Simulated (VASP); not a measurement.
# NaCl: band edges, masses and strain, part 2 of 6

Aim: the gap of NaCl, the masses at its band edges and their response to strain. The start is a computed cell from the Materials Project.

VASP 6.6.1, plane waves and PAW; the level of theory is named at each step.

So far, least gap on mesh and path (eV): step 3 (bands on a dense mesh) 3.83.

## 4. Effective masses

Level of this step: PBEsol; plane waves and PAW (Na_pv, Cl) (VASP).

Masses follow from the curvature at each edge; two step lengths test the parabola and the numerical noise.

The input, INCAR:

```
SYSTEM = NaCl
PREC = Accurate
ENCUT = 400
EDIFF = 1E-08
NELM = 100
ISMEAR = 0
SIGMA = 0.02
LREAL = .FALSE.
ALGO = Normal
GGA = PS
NBANDS = 13
LORBIT = 11
LWAVE = .FALSE.
LCHARG = .FALSE.
KPAR = 4
```

The input, POSCAR:

```
NaCl
1.0
    3.5021900000      0.0000000000      0.0000000000
    0.0000000000      3.5021900000      0.0000000000
    0.0000000000      0.0000000000      3.5021900000
Na Cl
1 1
Direct
    0.0000000000      0.0000000000      0.0000000000
    0.5000000000      0.5000000000      0.5000000000
```

The input, KPOINTS:

```
Automatic mesh
0
Gamma
8 8 8
0 0 0
```

The input, KPOINTS_OPT:

```
points round the band edges
26
Reciprocal
  0.5000000000   0.5000000000   0.0000000000 1
  0.0000000000   0.0000000000   0.0000000000 1
  0.4955408732   0.5000000000   0.0000000000 1
  0.5044591268   0.5000000000   0.0000000000 1
  0.5000000000   0.4955408732   0.0000000000 1
  0.5000000000   0.5044591268   0.0000000000 1
  0.5000000000   0.5000000000  -0.0044591268 1
  0.5000000000   0.5000000000   0.0044591268 1
  0.4832782745   0.5000000000   0.0000000000 1
  0.5167217255   0.5000000000   0.0000000000 1
  0.5000000000   0.4832782745   0.0000000000 1
  0.5000000000   0.5167217255   0.0000000000 1
  0.5000000000   0.5000000000  -0.0167217255 1
  0.5000000000   0.5000000000   0.0167217255 1
 -0.0044591268   0.0000000000   0.0000000000 1
  0.0044591268   0.0000000000   0.0000000000 1
  0.0000000000  -0.0044591268   0.0000000000 1
  0.0000000000   0.0044591268   0.0000000000 1
  0.0000000000   0.0000000000  -0.0044591268 1
  0.0000000000   0.0000000000   0.0044591268 1
 -0.0167217255   0.0000000000   0.0000000000 1
  0.0167217255   0.0000000000   0.0000000000 1
  0.0000000000  -0.0167217255   0.0000000000 1
  0.0000000000   0.0167217255   0.0000000000 1
  0.0000000000   0.0000000000  -0.0167217255 1
  0.0000000000   0.0000000000   0.0167217255 1
```

Potentials, in the order of the species: Na_pv and Cl (PBE family, release 64).

Command:

```console
$ mpirun -np 4 vasp_std
```

Output:

```text
[... set-up lines as in an earlier step ...]
 entering main loop
       N       E                     dE             d eps       ncg     rms          rms(c)
[... 11 cycles as in an earlier step ...]
DAV:  12    -0.672291864332E+01   -0.70652E-07   -0.90919E-07  1020   0.678E-03    0.507E-03
DAV:  13    -0.672291883101E+01   -0.18769E-06   -0.68062E-08  1070   0.176E-03    0.166E-04
DAV:  14    -0.672291881920E+01    0.11805E-07   -0.22326E-09   625   0.615E-04    0.561E-05
DAV:  15    -0.672291881853E+01    0.67462E-09   -0.17243E-10   555   0.146E-04
   1 F= -.67229188E+01 E0= -.67229188E+01  d E =-.111850E-16
 Start KPOINTS_OPT (optional k-point list driver)
k-point batch [1-26\26]
       N       E                     dE             ncg
DAV:   1    -0.167042385446E+04   -0.83758E+04      692
DAV:   2    -0.375248715658E+04   -0.20821E+04      731
DAV:   3    -0.391525716632E+04   -0.16277E+03      831
DAV:   4    -0.391767778571E+04   -0.24206E+01      741
DAV:   5    -0.391773278747E+04   -0.55002E-01      831
DAV:   6    -0.391773477087E+04   -0.19834E-02      764
DAV:   7    -0.391773485630E+04   -0.85428E-04      865
DAV:   8    -0.391773485981E+04   -0.35126E-05      776
DAV:   9    -0.391773485997E+04   -0.16124E-06      772
DAV:  10    -0.391773485998E+04   -0.82505E-08      509
```

Run time: 4.2 s. Hardware: 4 MPI ranks of AMD EPYC 9R14 (Zen 4), shared host; peak memory 0.47 GiB.

OUTCAR, selected parts (step 4):

```text
The static configuration has the point symmetry O_h .

 Found     35 irreducible k-points:

   NELECT =      14.0000    total number of electrons

 E-fermi :   0.4802

 k-point     1 :       0.0000    0.0000    0.0000
  band No.  band energies     occupation
    ...
      3     -21.5097      2.00000
      4     -13.0001      2.00000
      5      -0.1286      2.00000
      6      -0.1286      2.00000
      7      -0.1286      2.00000
      8       4.2060      0.00000
      9       8.7802      0.00000
     10       8.7802      0.00000
     11      15.9540      0.00000
     12      15.9540      0.00000
    ...

 k-point     2 :       0.1250    0.0000    0.0000
  band No.  band energies     occupation
    ...
      3     -21.5094      2.00000
      4     -12.9501      2.00000
      5      -0.6344      2.00000
      6      -0.0952      2.00000
      7      -0.0952      2.00000
      8       4.6606      0.00000
      9       8.9526      0.00000
     10       9.1167      0.00000
     11      14.6473      0.00000
     12      14.6473      0.00000
    ...

  Total       -0.3762892     -0.3762892     -0.3762892     -0.0000000     -0.0000000      0.0000000
  in kB      -14.0350261    -14.0350261    -14.0350261     -0.0000000     -0.0000000      0.0000000
  external PRESSURE =     -14.0350261 kB  Pullay stress =       0.0000000 kB

  FREE ENERGIE OF THE ION-ELECTRON SYSTEM (eV)
  ---------------------------------------------------
  free  energy   TOTEN  =        -6.7229188185 eV

  energy  without entropy=       -6.7229188185  energy(sigma->0) =       -6.72291882

[... 10 parts as in an earlier step ...]

[... 5 further parts left out ...]
```

This step gave:

* electronic steps: 15
* bands: 13
* irreducible k points: 35
* Fermi energy: 0.4802 eV
* pressure: -1.404 GPa

Central differences; holes have negative curvature. Effective masses along the Cartesian axes:

```tsv
edge	band from the gap	direction	step (Å⁻¹)	mass (electron masses)
VBM	-1	x	0.008	-4.491
VBM	-1	y	0.008	-4.491
VBM	-1	z	0.008	-0.5218
VBM	-1	x	0.03	-4.493
VBM	-1	y	0.03	-4.493
VBM	-1	z	0.03	-0.5224
CBM	1	x	0.008	0.3603
CBM	1	y	0.008	0.3603
CBM	1	z	0.008	0.3603
CBM	1	x	0.03	0.3615
CBM	1	y	0.03	0.3615
CBM	1	z	0.03	0.3615
```

The run ends at a pressure of -1.40 GPa.

## 5. Bands with spin-orbit coupling

This step: PBEsol, spin-orbit coupling; plane waves and PAW (Na_pv, Cl) (VASP 6.6.1).

Spin-orbit coupling can split and shift the band edges, more so for heavy elements, so the bands are solved again with spinors.

The input, INCAR:

```
SYSTEM = NaCl
PREC = Accurate
ENCUT = 400
EDIFF = 1E-06
NELM = 100
ISMEAR = 0
SIGMA = 0.02
LREAL = .FALSE.
ALGO = Normal
GGA = PS
LNONCOLLINEAR = .TRUE.
MAGMOM = 0 0 0 0 0 0
NBANDS = 26
GGA_COMPAT = .FALSE.
LASPH = .TRUE.
LSORBIT = .TRUE.
LORBIT = 11
LWAVE = .FALSE.
LCHARG = .FALSE.
KPAR = 4
ISIF = 2
```

POSCAR is that of step 4.

KPOINTS is that of step 4.

The input, KPOINTS_OPT:

```
Line mode
16
Line-mode
Reciprocal
  0.00000000   0.00000000   0.00000000 GAMMA
  0.00000000   0.50000000   0.00000000 X

  0.00000000   0.50000000   0.00000000 X
  0.50000000   0.50000000   0.00000000 M

  0.50000000   0.50000000   0.00000000 M
  0.00000000   0.00000000   0.00000000 GAMMA

  0.00000000   0.00000000   0.00000000 GAMMA
  0.50000000   0.50000000   0.50000000 R

  0.50000000   0.50000000   0.50000000 R
  0.00000000   0.50000000   0.00000000 X

  0.50000000   0.50000000   0.00000000 M
  0.50000000   0.50000000   0.50000000 R
```

Command:

```console
$ mpirun -np 4 vasp_ncl
```

Output:

```text
[... set-up lines as in an earlier step ...]
 entering main loop
       N       E                     dE             d eps       ncg     rms          rms(c)
DAV:   1     0.118858607490E+03    0.11886E+03   -0.58152E+03  1892   0.934E+02
DAV:   2     0.503121392813E+01   -0.11383E+03   -0.10532E+03  1942   0.281E+02
DAV:   3    -0.664442182248E+01   -0.11676E+02   -0.11539E+02  2246   0.948E+01
DAV:   4    -0.693248532341E+01   -0.28806E+00   -0.28748E+00  2088   0.161E+01
DAV:   5    -0.693944371556E+01   -0.69584E-02   -0.69559E-02  2248   0.249E+00    0.212E+00
DAV:   6    -0.675159992677E+01    0.18784E+00   -0.24869E-01  2302   0.383E+00    0.143E+00
DAV:   7    -0.672584850918E+01    0.25751E-01   -0.73469E-02  2422   0.193E+00    0.961E-01
DAV:   8    -0.672477300468E+01    0.10755E-02   -0.75413E-03  2020   0.878E-01    0.433E-01
DAV:   9    -0.672473847209E+01    0.34533E-04   -0.26145E-04  2516   0.147E-01    0.184E-01
DAV:  10    -0.672474100903E+01   -0.25369E-05   -0.10505E-05  2178   0.302E-02    0.183E-01
DAV:  11    -0.672475956411E+01   -0.18555E-04   -0.11314E-05  2266   0.369E-02    0.235E-01
DAV:  12    -0.672482209946E+01   -0.62535E-04   -0.69705E-04  2116   0.236E-01    0.211E-01
DAV:  13    -0.672477456811E+01    0.47531E-04   -0.54159E-05  2186   0.873E-02    0.127E-01
DAV:  14    -0.672476340588E+01    0.11162E-04   -0.10699E-05  2258   0.315E-02    0.821E-02
DAV:  15    -0.672475661906E+01    0.67868E-05   -0.10315E-05  2266   0.366E-02    0.296E-02
DAV:  16    -0.672475527920E+01    0.13399E-05   -0.34326E-06  2260   0.203E-02    0.235E-03
DAV:  17    -0.672475520123E+01    0.77970E-07   -0.94499E-08  1006   0.361E-03
   1 F= -.67247552E+01 E0= -.67247552E+01  d E =-.250643E-11  mag=    -0.0000     0.0000    -0.0000
 Start KPOINTS_OPT (optional k-point list driver)
k-point batch [1-35\96]
       N       E                     dE             ncg
DAV:   1    -0.124081609035E+04   -0.10267E+05     1900
DAV:   2    -0.515943755144E+04   -0.39186E+04     1986
DAV:   3    -0.556017000006E+04   -0.40073E+03     2224
DAV:   4    -0.556982271878E+04   -0.96527E+01     2120
DAV:   5    -0.557003895348E+04   -0.21623E+00     2118
DAV:   6    -0.557004701800E+04   -0.80645E-02     2078
DAV:   7    -0.557004741765E+04   -0.39965E-03     2340
DAV:   8    -0.557004743233E+04   -0.14680E-04     1996
DAV:   9    -0.557004743297E+04   -0.63723E-06     1426
[...]
k-point batch [71-96\96]
       N       E                     dE             ncg
DAV:   1     0.371557424452E+04   -0.12968E+05     1440
DAV:   2     0.916120599793E+03   -0.27995E+04     1512
DAV:   3     0.647809174882E+03   -0.26831E+03     1636
DAV:   4     0.641547466539E+03   -0.62617E+01     1578
DAV:   5     0.641404041294E+03   -0.14343E+00     1664
DAV:   6     0.641398813447E+03   -0.52278E-02     1708
DAV:   7     0.641398574328E+03   -0.23912E-03     1704
DAV:   8     0.641398563039E+03   -0.11289E-04     1630
DAV:   9     0.641398562553E+03   -0.48562E-06     1174
```

Elapsed: 29 s, on 4 MPI ranks; peak memory 0.85 GiB.

OUTCAR, selected parts (step 5):

```text
   k-points           NKPTS =     35   k-points in BZ     NKDIM =     35   number of bands    NBANDS=     26

   NELECT =      14.0000    total number of electrons

 E-fermi :   0.4552

 k-point     1 :       0.0000    0.0000    0.0000
  band No.  band energies     occupation
    ...
     10      -0.2127      1.00000
     11      -0.0869      1.00000
     12      -0.0869      1.00000
     13      -0.0869      1.00000
     14      -0.0869      1.00000
     15       4.2060      0.00000
     16       4.2060      0.00000
     17       8.7802      0.00000
     18       8.7802      0.00000
     19       8.7802      0.00000
    ...

  Total       -0.3727490     -0.3727490     -0.3727490      0.0000000     -0.0000000      0.0000000
  in kB      -13.9029802    -13.9029802    -13.9029802      0.0000000     -0.0000000      0.0000000
  external PRESSURE =     -13.9029802 kB  Pullay stress =       0.0000000 kB

  FREE ENERGIE OF THE ION-ELECTRON SYSTEM (eV)
  ---------------------------------------------------
  free  energy   TOTEN  =        -6.7247552012 eV

  energy  without entropy=       -6.7247552012  energy(sigma->0) =       -6.72475520

 Spin-Orbit-Coupling matrix elements
 Ion:    1  E_soc:     -0.0007311
 Ion:    2  E_soc:     -0.0029168

 magnetization (x)
# of ion       s       p       d       tot
------------------------------------------
    1        0.000   0.000   0.000   0.000
    2       -0.000   0.000   0.000  -0.000
--------------------------------------------------
tot         -0.000   0.000   0.000  -0.000

 magnetization (y)
# of ion       s       p       d       tot
------------------------------------------
    1        0.000   0.000   0.000   0.000
    2        0.000   0.000   0.000   0.000
--------------------------------------------------
tot          0.000   0.000   0.000   0.000

 magnetization (z)
# of ion       s       p       d       tot
------------------------------------------
    1        0.000   0.000   0.000   0.000
    2       -0.000   0.000   0.000   0.000
--------------------------------------------------
tot         -0.000   0.000   0.000   0.000

[... 9 parts as in an earlier step ...]

[... 8 further parts left out ...]
```

LASPH is switched on together with spin-orbit coupling, so the change from the scalar run holds both.

This step gave:

```
electronic steps                  : 17
bands                             : 26
free energy (TOTEN)               : -6.725 eV
Fermi energy                      : 0.4552 eV
pressure                          : -1.390 GPa
least direct gap on mesh and path : 4.293 eV
```

The spin moment in the PAW sphere vanishes on all atoms.

On-site spin-orbit energy by atom:

```tsv
atom	on-site spin-orbit energy (eV)
Na1	-0.0007
Cl2	-0.0029
```

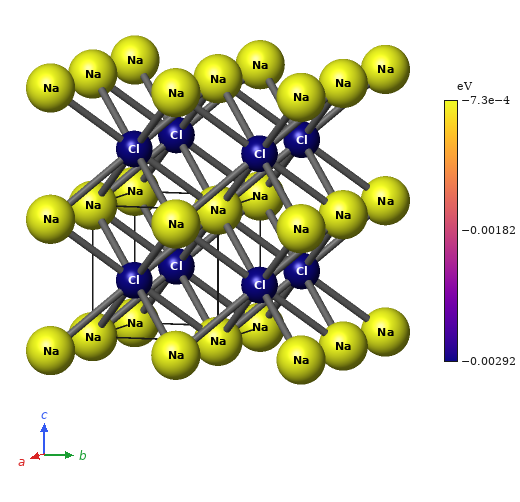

Atoms coloured by on-site spin-orbit energy. 2×2×2 cells are drawn. Some periodic images of atoms are drawn too.

The electronic bands at the labelled points (eV, zero at the valence-band top; v1 is the highest filled band, c1 the lowest empty one):

```tsv
point	v4	v3	v2	v1	c1	c2	c3	c4
Γ	-0.46	-0.46	-0.46	-0.46	3.83	3.83	8.41	8.41
X	-0.31	-0.31	-0.22	-0.22	6.74	6.74	8.49	8.49
M	-2.28	-2.28	0.00	0.00	5.42	5.42	9.73	9.73
Γ	-0.46	-0.46	-0.46	-0.46	3.83	3.83	8.41	8.41
R	-1.85	-1.85	-1.85	-1.85	6.96	6.96	6.97	6.97
X	-0.31	-0.31	-0.22	-0.22	6.74	6.74	8.49	8.49
jump to M	-2.28	-2.28	0.00	0.00	5.42	5.42	9.73	9.73
R	-1.85	-1.85	-1.85	-1.85	6.96	6.96	6.97	6.97
```

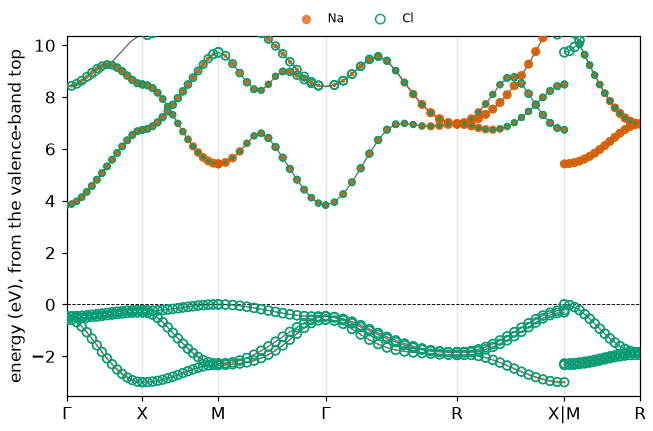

Electronic bands along the path; dots are coloured as in the legend, and their area grows with the weight.

## 6. Effective masses with spin-orbit coupling

The masses are taken again with the coupling, at the edges of the step before.

INCAR, as its differences from that of step 5:

```diff
@@ -3,3 +3,3 @@
 ENCUT = 400
-EDIFF = 1E-06
+EDIFF = 1E-08
 NELM = 100
@@ -20,2 +20 @@
 KPAR = 4
-ISIF = 2
```

POSCAR is that of step 5.

KPOINTS is that of step 5.

The input, KPOINTS_OPT:

```
points round the band edges
26
Reciprocal
  0.5000000000   0.5000000000   0.0000000000 1
  0.0000000000   0.0000000000   0.0000000000 1
  0.4955408732   0.5000000000   0.0000000000 1
  0.5044591268   0.5000000000   0.0000000000 1
  0.5000000000   0.4955408732   0.0000000000 1
  0.5000000000   0.5044591268   0.0000000000 1
  0.5000000000   0.5000000000  -0.0044591268 1
  0.5000000000   0.5000000000   0.0044591268 1
  0.4832782745   0.5000000000   0.0000000000 1
  0.5167217255   0.5000000000   0.0000000000 1
  0.5000000000   0.4832782745   0.0000000000 1
  0.5000000000   0.5167217255   0.0000000000 1
  0.5000000000   0.5000000000  -0.0167217255 1
  0.5000000000   0.5000000000   0.0167217255 1
 -0.0044591268   0.0000000000   0.0000000000 1
  0.0044591268   0.0000000000   0.0000000000 1
  0.0000000000  -0.0044591268   0.0000000000 1
  0.0000000000   0.0044591268   0.0000000000 1
  0.0000000000   0.0000000000  -0.0044591268 1
  0.0000000000   0.0000000000   0.0044591268 1
 -0.0167217255   0.0000000000   0.0000000000 1
  0.0167217255   0.0000000000   0.0000000000 1
  0.0000000000  -0.0167217255   0.0000000000 1
  0.0000000000   0.0167217255   0.0000000000 1
  0.0000000000   0.0000000000  -0.0167217255 1
  0.0000000000   0.0000000000   0.0167217255 1
```

Command:

```console
$ mpirun -np 4 vasp_ncl
```

Output:

```text
[... set-up lines as in an earlier step ...]
 entering main loop
       N       E                     dE             d eps       ncg     rms          rms(c)
[... 15 cycles as in an earlier step ...]
DAV:  16    -0.672475527920E+01    0.13399E-05   -0.34326E-06  2264   0.203E-02    0.235E-03
DAV:  17    -0.672475520321E+01    0.75990E-07   -0.11435E-07  2520   0.361E-03    0.202E-03
DAV:  18    -0.672475524094E+01   -0.37734E-07   -0.40889E-08  2208   0.225E-03    0.119E-03
DAV:  19    -0.672475521892E+01    0.22028E-07   -0.38964E-09  1040   0.751E-04    0.155E-04
DAV:  20    -0.672475521377E+01    0.51496E-08   -0.86010E-10  1018   0.283E-04
   1 F= -.67247552E+01 E0= -.67247552E+01  d E =-.248650E-11  mag=     0.0000    -0.0000     0.0000
 Start KPOINTS_OPT (optional k-point list driver)
k-point batch [1-26\26]
       N       E                     dE             ncg
DAV:   1    -0.939759846858E+03   -0.69615E+04     1408
DAV:   2    -0.379676504532E+04   -0.28570E+04     1468
DAV:   3    -0.409201452880E+04   -0.29525E+03     1582
DAV:   4    -0.409885640751E+04   -0.68419E+01     1472
DAV:   5    -0.409901468268E+04   -0.15828E+00     1638
DAV:   6    -0.409902070549E+04   -0.60228E-02     1540
DAV:   7    -0.409902100477E+04   -0.29928E-03     1754
DAV:   8    -0.409902101876E+04   -0.13992E-04     1606
DAV:   9    -0.409902101959E+04   -0.83258E-06     1710
DAV:  10    -0.409902101962E+04   -0.29833E-07     1482
DAV:  11    -0.409902101962E+04   -0.31387E-08     1066
```

The job ended after 24 s (4 MPI ranks; peak memory 0.89 GiB; 90 s of CPU time).

OUTCAR, selected parts (step 6):

```text
   NELECT =      14.0000    total number of electrons

 E-fermi :   0.4552

 k-point     1 :       0.0000    0.0000    0.0000
  band No.  band energies     occupation
    ...
     10      -0.2126      1.00000
     11      -0.0869      1.00000
     12      -0.0869      1.00000
     13      -0.0869      1.00000
     14      -0.0869      1.00000
     15       4.2060      0.00000
     16       4.2060      0.00000
     17       8.7802      0.00000
     18       8.7802      0.00000
     19       8.7802      0.00000
    ...

  Total       -0.3755991     -0.3755991     -0.3755991     -0.0000000      0.0000000     -0.0000000
  in kB      -14.0092858    -14.0092858    -14.0092858     -0.0000000      0.0000000     -0.0000000
  external PRESSURE =     -14.0092858 kB  Pullay stress =       0.0000000 kB

  FREE ENERGIE OF THE ION-ELECTRON SYSTEM (eV)
  ---------------------------------------------------
  free  energy   TOTEN  =        -6.7247552138 eV

  energy  without entropy=       -6.7247552138  energy(sigma->0) =       -6.72475521

 magnetization (x)
# of ion       s       p       d       tot
------------------------------------------
    1        0.000   0.000   0.000   0.000
    2        0.000   0.000   0.000   0.000
--------------------------------------------------
tot          0.000   0.000   0.000   0.000

 magnetization (y)
# of ion       s       p       d       tot
------------------------------------------
    1       -0.000   0.000   0.000  -0.000
    2       -0.000   0.000   0.000  -0.000
--------------------------------------------------
tot         -0.000   0.000   0.000  -0.000

 magnetization (z)
# of ion       s       p       d       tot
------------------------------------------
    1       -0.000   0.000   0.000   0.000
    2        0.000   0.000   0.000   0.000
--------------------------------------------------
tot         -0.000   0.000   0.000   0.000

[... 11 parts as in an earlier step ...]

[... 8 further parts left out ...]
```

This step gave:

- electronic steps: 20
- pressure: -1.401 GPa

The spin moment in the PAW sphere vanishes on all atoms.

On-site spin-orbit energy by atom:

```tsv
atom	on-site spin-orbit energy (eV)
Na1	-0.0007
Cl2	-0.0029
```

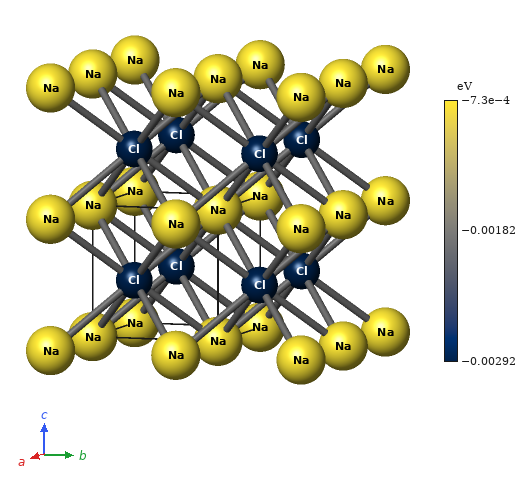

Atoms coloured by on-site spin-orbit energy. 2×2×2 cells are drawn. Some periodic images of atoms are drawn too.

Central differences; holes have negative curvature. Effective masses along the Cartesian axes:

```tsv
edge	band from the gap	direction	step (Å⁻¹)	mass (electron masses)
VBM	-1	x	0.008	-4.494
VBM	-2	x	0.008	-4.494
VBM	-1	y	0.008	-4.494
VBM	-2	y	0.008	-4.494
VBM	-1	z	0.008	-0.522
VBM	-2	z	0.008	-0.522
VBM	-1	x	0.03	-4.497
VBM	-2	x	0.03	-4.497
VBM	-1	y	0.03	-4.497
VBM	-2	y	0.03	-4.497
VBM	-1	z	0.03	-0.5227
VBM	-2	z	0.03	-0.5227
CBM	1	x	0.008	0.3603
CBM	2	x	0.008	0.3603
CBM	1	y	0.008	0.3603
CBM	2	y	0.008	0.3603
CBM	1	z	0.008	0.3603
CBM	2	z	0.008	0.3603
CBM	1	x	0.03	0.3615
CBM	2	x	0.03	0.3615
CBM	1	y	0.03	0.3615
CBM	2	y	0.03	0.3615
CBM	1	z	0.03	0.3615
CBM	2	z	0.03	0.3615
```

(Part 2 of 6 ends here.)

[Lines on the potential files, build, host, timing and source positions are cut from VASP's logs without a mark.]

[Logs are printed without paths, hosts, clocks, repeated set-up lines and the standing remarks that a program may print on its own settings, such as how far it seeks lower states.]

[Hosts, paths, dates, database ids (printed as entryN), source tags and the programs' standing remarks are cut or masked in the printed files.]

[In band tables of VASP the shares of atoms and orbitals are scaled to a sum of 1 inside the atoms' spheres.]
